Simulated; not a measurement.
# Dielectric function and optical constants of Zr3Cd2

Aim: the dielectric function of Zr3Cd2, and the optical constants that follow from it.

Main program and level: unnamed code; DFT, PBE, plane-wave PAW, default files, scalar-relativistic, independent-particle optical response without local fields.

## Step 1: Set-up

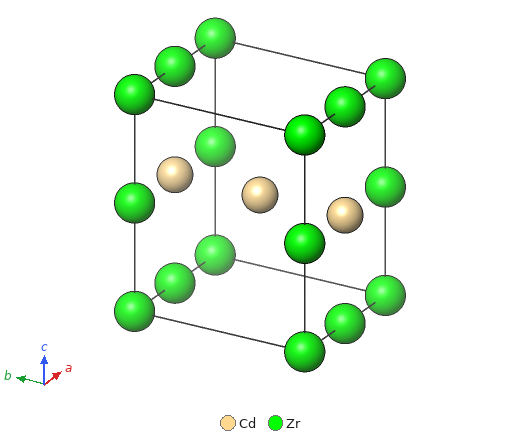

The cell as given, from a free direction (cadmium orange, zirconium green). Some periodic images of atoms are drawn too.

## Step 2: Ground state and bands

First the ground state: is it a metal or has it a gap?

This step: DFT, PBE, plane-wave PAW, default files, scalar-relativistic, ground state.

input.yaml reads:

```yaml
crystal:
  lattice:
    - [5.3, 0.0, 0.0]
    - [0.0, 6.52, 0.0]
    - [0.0, 0.0, 7.86]
  atoms:
    - { symbol: Cd, position: [0.5, 0.0, 0.5] }
    - { symbol: Cd, position: [0.5, 0.5, 0.5] }
    - { symbol: Zr, position: [0.0, 0.0, 0.0] }
    - { symbol: Zr, position: [0.5, 0.0, 0.0] }
    - { symbol: Zr, position: [0.0, 0.0, 0.5] }
kpoints:
  mp_grid: { grid: [4, 4, 3] }
  band_path:
    path:
      - [[0.0, 0.0, 0.0], [0.5, 0.0, 0.0], [0.5, 0.5, 0.0], [0.0, 0.5, 0.0], [0.0, 0.0, 0.0], [0.0, 0.0, 0.5], [0.5, 0.0, 0.5], [0.5, 0.5, 0.5], [0.0, 0.5, 0.5], [0.0, 0.0, 0.5]]
      - [[0.0, 0.5, 0.0], [0.0, 0.5, 0.5]]
      - [[0.5, 0.0, 0.5], [0.5, 0.0, 0.0]]
      - [[0.5, 0.5, 0.0], [0.5, 0.5, 0.5]]
    npoints: 5
scf:
  occupations: { method: fermi_dirac, width: 0.05 }
  n_extra_bands: 9
hamiltonian:
  xc: pbe
  pseudopotentials: { kind: paw }
output:
  forces: true
  stress: true
  populations: true
  write_bands: true
  write_density: true
  write_potential: true
  elf: true
  volumetric_format: npy
```

Started as:

```sh
dft run input.yaml --threads 4 --pin off --max-ram 8192MiB --backend cpu --events-out ev --progress --plain --runs-dir out
```

Numbers of over 12 decimals in the logs are rounded to 6 here.

Output:

```text
scf.n_extra_bands = 9 over 38 filled bands (N_el = 76.0): the run solves 47 bands
Engine: dft, aarch64-unknown-linux-gnu
Pseudopotentials: kind: paw
Pseudopotential: Cd, paw, valence charge 20, recommended cutoff 420 eV (normal), Cd.paw
Pseudopotential: Zr, paw, valence charge 12, recommended cutoff 420 eV (normal), Zr.paw
Functional definition: PBE
  parameter kappa = 0.804
  parameter beta = 0.066725
  exchange = pbe_x(kappa = kappa, mu = beta*pi^2/3)
  correlation = pbe_c(beta = beta)
Crystal: 5 atoms, lattice volume = 271.610 Å³
Basis set: ecut = 420 eV, 5275 PW (Γ), exchange–correlation on 72×90×108 points (8 copies of the dense FFT grid, shifted against one another)
Bands: 47, of which v1, the nominal top of the filled ones, is band 38 counted from 1 (37 counted from 0)
Symmetry: 8 space group operations
Space group: Pmmm (ITA 47), of the structure as read, at distance tolerance 6.5e-5 Å
k-points: 18 of 48
Non-local potential: Cd, projectors of the file, l = 0: 3, l = 1: 2, l = 2: 2, l = 3: 1
Non-local potential: Zr, projectors of the file, l = 0: 3, l = 1: 2, l = 2: 2, l = 3: 2
PAW form: soft (Blöchl's): semilocal exchange-correlation on the pseudo side does not see the compensation charge
PAW one-centre angular grid: Cd, 590 points (default); XC on 64 Gauss nodes
PAW one-centre angular grid: Zr, 590 points (default); XC on 64 Gauss nodes
Initial density: superposition of atomic densities (neutral atoms: chi_scale 0, normalization atom), corrected by the library's trained network
Initial wavefunctions: pseudopotential atomic-orbital guess
Functional: x = pbe(κ = 0.804, μ = 0.219515), c = pbe(β = 0.066725)
SCF iter   1: F=—  HF=-29050.149426 eV  |F-HF|=—  |Δ(HF+E_count)|=         —  Δρ=1.19e-2  dr2=1.98e0  ethr=1.77e-3  ⟨swp⟩=6.3  Hψ=2949  notcnv=0
preconditioner: auto → LDOS  [metal: Δε(μ)=0.041 eV  Ē_g=6.304 eV  σ=0.050 eV  W_gap=0.20  n_scr=42 (ndim 8)  ℏωp=13.5 eV  f_vac=0.244  D(μ)=10.46/eV (n_scr^D=82)  β→1.0]
SCF iter   2: F=—  HF=-29050.035476 eV  |F-HF|=—  |Δ(HF+E_count)|=   1.14e-1  Δρ=4.84e-3  dr2=9.30e-2  ethr=1.77e-3  ⟨swp⟩=2.0  Hψ=1100  notcnv=0
SCF iter   3: F=—  HF=-29050.035206 eV  |F-HF|=—  |Δ(HF+E_count)|=   2.70e-4  Δρ=2.77e-3  dr2=3.06e-2  ethr=1.22e-4  ⟨swp⟩=2.5  Hψ=1666  notcnv=0
SCF iter   4: F=—  HF=-29050.031918 eV  |F-HF|=—  |Δ(HF+E_count)|=   3.29e-3  Δρ=9.88e-4  dr2=6.48e-3  ethr=4.02e-5  ⟨swp⟩=2.0  Hψ=1474  notcnv=0
SCF iter   5: F=—  HF=-29050.031786 eV  |F-HF|=—  |Δ(HF+E_count)|=   1.32e-4  Δρ=5.74e-4  dr2=2.48e-3  ethr=8.53e-6  ⟨swp⟩=2.0  Hψ=1167  notcnv=0
SCF iter   6: F=—  HF=-29050.031674 eV  |F-HF|=—  |Δ(HF+E_count)|=   1.12e-4  Δρ=2.22e-4  dr2=4.13e-4  ethr=3.27e-6  ⟨swp⟩=2.1  Hψ=1014  notcnv=0
SCF iter   7: F=—  HF=-29050.031672 eV  |F-HF|=—  |Δ(HF+E_count)|=   1.74e-6  Δρ=1.32e-4  dr2=1.56e-4  ethr=5.43e-7  ⟨swp⟩=2.1  Hψ=990  notcnv=0
SCF iter   8: F=—  HF=-29050.031658 eV  |F-HF|=—  |Δ(HF+E_count)|=   1.40e-5  Δρ=4.07e-5  dr2=1.30e-5  ethr=2.06e-7  ⟨swp⟩=2.0  Hψ=946  notcnv=0
SCF iter   9: F=—  HF=-29050.031782 eV  |F-HF|=—  |Δ(HF+E_count)|=   1.24e-4  Δρ=1.90e-5  dr2=2.03e-6  ethr=1.71e-8  ⟨swp⟩=2.0  Hψ=957  notcnv=0
SCF iter  10: F=—  HF=-29050.031782 eV  |F-HF|=—  |Δ(HF+E_count)|=   6.75e-8  Δρ=1.37e-5  dr2=6.34e-7  ethr=2.67e-9  ⟨swp⟩=2.0  Hψ=1517  notcnv=0
SCF iter  11: F=-29050.031782 eV  HF=-29050.031782 eV  |F-HF|=1.36e-8  |Δ(HF+E_count)|=   7.95e-8  Δρ=3.24e-6  dr2=4.44e-8  ethr=1.32e-10  ⟨swp⟩=7.7  Hψ=5624  notcnv=0
SCF 1 converged in 11 iterations: F = -29050.031782 eV  dr2 = 4.44e-8
  greatest PAW one-centre occupation: 1.000 electrons in one spin orbital (limit 2), on the Cd atom at site 0 (counted from 0), in its partial waves of l = 0
NSCF: frozen V_eff on 64 k-points
SCF converged after 11 iterations
Free energy (F): -29050.031782 eV
Harris-Foulkes:  -29050.031782 eV  (|F-HF|=1.36e-8)
Internal energy: -29049.916420 eV  (E = F + TS)
E sigma→0 (E₀):  -29049.974101 eV
Entropy (-TS):   -0.115362 eV (-23.072 meV/atom)
Fermi energy:    3.919490 eV
--- Per-component energies (eV) ---
  E_band       = -1861.209671
  E_kinetic    = 1994.097222
  E_local      = -14360.478765  (includes V_loc(G=0)·N_el)
  E_nonlocal   = 311.275535
  E_hartree    = 6256.554508
  E_xc         = -825.491976
  E_vxc        = -998.518144  (∫ρ·V_xc dr)
  E_paw        = -17028.103113  (= ΣΔE_a)
  E_vpaw       = -1320.681535  (= ΣTr[D̂ρ^β])
  E_aug_tail   = 0.000103  (compensation charges beyond the density's cutoff)
  E_ewald      = -5397.769934
  E_smearing   = -0.115362  (= −TS)
  E_closure    = 0.000000  (closes the sum)
  Σ components = -29050.031782   (vs F -29050.031782, Δ=0.00e0)
--- Forces (eV/Å), atoms counted from 1 ---
  atom   1  Cd     0.00000000    -0.00000000     0.00000000
  atom   2  Cd     0.00000000     0.00000000     0.00000000
  atom   3  Zr     0.00000000     0.00000000     0.00000000
  atom   4  Zr     0.00000000     0.00000000     0.00000000
  atom   5  Zr     0.00000000     0.00000000     0.00000000
  max |Σ_I F_I| component: 1.86e-28 eV/Å
--- Stress (GPa, compression-positive) ---
        1.559356      -0.000000       0.000000
       -0.000000      -3.062001      -0.000000
        0.000000      -0.000000      -7.771221
  P = ⅓ Tr σ = -3.0913 GPa (-30.913 kbar)
--- Band table (eV; the first three rows and the last of 18) ---
  k-point 0: bands = [... 34 lower, 2.6210, 2.8977, 3.5905, 3.7429, 3.8108, 3.8651, 4.6571, 4.9281, ... 5 higher]
  k-point 1: bands = [... 34 lower, 2.6304, 2.6324, 3.5668, 3.7371, 3.8492, 4.2576, 4.6512, 4.8101, ... 5 higher]
  k-point 2: bands = [... 34 lower, 2.6226, 2.9455, 3.5789, 3.8068, 3.8751, 4.2017, 4.5481, 4.9507, ... 5 higher]
  k-point 17: bands = [... 34 lower, 3.4254, 3.8004, 3.8123, 3.9689, 4.2130, 4.3728, 4.5061, 4.5990, ... 5 higher]
--- Löwdin populations: 5 sites ---
  site symbol       q [e]
     0     Cd     19.2451
     1     Cd     19.6378
     2     Zr     11.8915
     3     Zr     11.9042
     4     Zr     12.2966
  spilling = 0.013485 (of n_electrons = 76.000000)
```

Elapsed: 7.2 s, on 4 threads of Arm Neoverse V2, shared host; peak memory 0.8 GiB.

The column dr2 measures how far the density is from self-consistency, as an energy; F and HF (Harris–Foulkes) agree once it is small.

This step gave:

- free energy: -29050.0318 eV
- Fermi energy: 3.919 eV
- electrons: 76
- symmetry operations: 8
- pressure: -3.091 GPa
- volume: 271.6 Å³
- gap on the path: 0 eV

There are states at the Fermi level within the smearing, so the occupations stay smeared and the carriers get a Drude term. The cell is left with a pressure of -3.1 GPa, as it stands unrelaxed at this level.

The electronic bands at the labelled points (eV, zero at the Fermi level; # counts the bands kept):

| point | #15 | #16 | #17 | #18 | #19 | #20 | #21 | #22 |
| --- | --- | --- | --- | --- | --- | --- | --- | --- |
| Γ | -1.30 | -1.02 | -0.33 | -0.18 | -0.11 | -0.05 | 0.74 | 1.01 |
| X | -0.64 | -0.40 | -0.13 | 0.03 | 0.15 | 0.22 | 0.27 | 0.34 |
| S | -0.59 | -0.12 | 0.08 | 0.18 | 0.18 | 0.43 | 0.51 | 0.68 |
| Y | -1.29 | -0.92 | -0.35 | 0.03 | 0.04 | 0.42 | 0.55 | 1.02 |
| Γ | -1.30 | -1.02 | -0.33 | -0.18 | -0.11 | -0.05 | 0.74 | 1.01 |
| Z | -1.31 | -1.29 | -0.39 | -0.16 | -0.02 | 0.46 | 0.73 | 0.84 |
| U | -0.58 | -0.35 | -0.30 | -0.05 | 0.09 | 0.27 | 0.36 | 0.76 |
| R | -0.36 | -0.28 | -0.12 | 0.02 | 0.34 | 0.46 | 0.67 | 0.68 |
| T | -1.28 | -1.16 | -0.10 | -0.03 | 0.13 | 0.29 | 0.43 | 0.54 |
| Z | -1.31 | -1.29 | -0.39 | -0.16 | -0.02 | 0.46 | 0.73 | 0.84 |
| jump to Y | -1.29 | -0.92 | -0.35 | 0.03 | 0.04 | 0.42 | 0.55 | 1.02 |
| T | -1.28 | -1.16 | -0.10 | -0.03 | 0.13 | 0.29 | 0.43 | 0.54 |
| jump to U | -0.58 | -0.35 | -0.30 | -0.05 | 0.09 | 0.27 | 0.36 | 0.76 |
| X | -0.64 | -0.40 | -0.13 | 0.03 | 0.15 | 0.22 | 0.27 | 0.34 |
| jump to S | -0.59 | -0.12 | 0.08 | 0.18 | 0.18 | 0.43 | 0.51 | 0.68 |
| R | -0.36 | -0.28 | -0.12 | 0.02 | 0.34 | 0.46 | 0.67 | 0.68 |

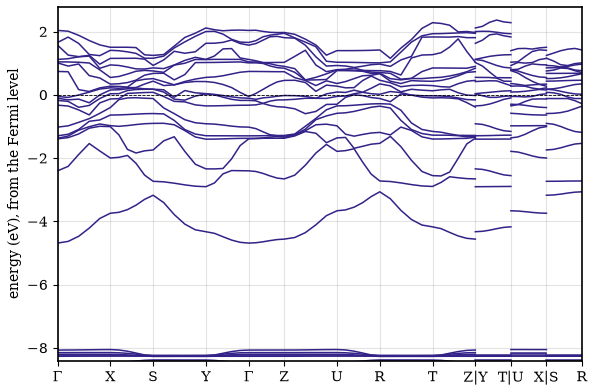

Electronic bands along the path.

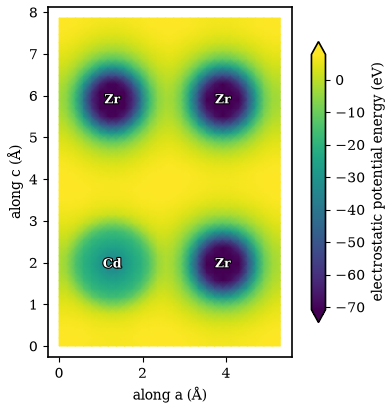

Electrostatic potential energy in the ac plane at fractional y = 0.000, with atoms of Cd and Zr within 0.2 Å of it. With pseudopotentials it is smooth inside the atoms' cores, unlike the true potential. The map starts off the cell's origin, so that atoms lie inside it.

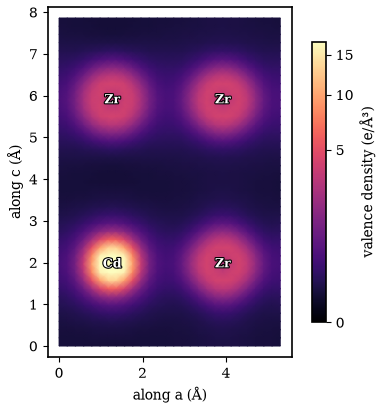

Valence density in the ac plane at fractional y = 0.000, with atoms of Cd and Zr within 0.2 Å of it. It is the smooth field of the valence electrons, not physical close to the nuclei. The map starts off the cell's origin, so that atoms lie inside it. The colour scale is stretched toward low values.

(Part 1 of 2 ends here.)

[Logs are printed without paths, hosts, clocks, repeated set-up lines and the standing remarks that a program may print on its own settings, such as how far it seeks lower states.]

[Hosts, paths, dates, database ids (printed as entryN), source tags and the programs' standing remarks are cut or masked in the printed files.]
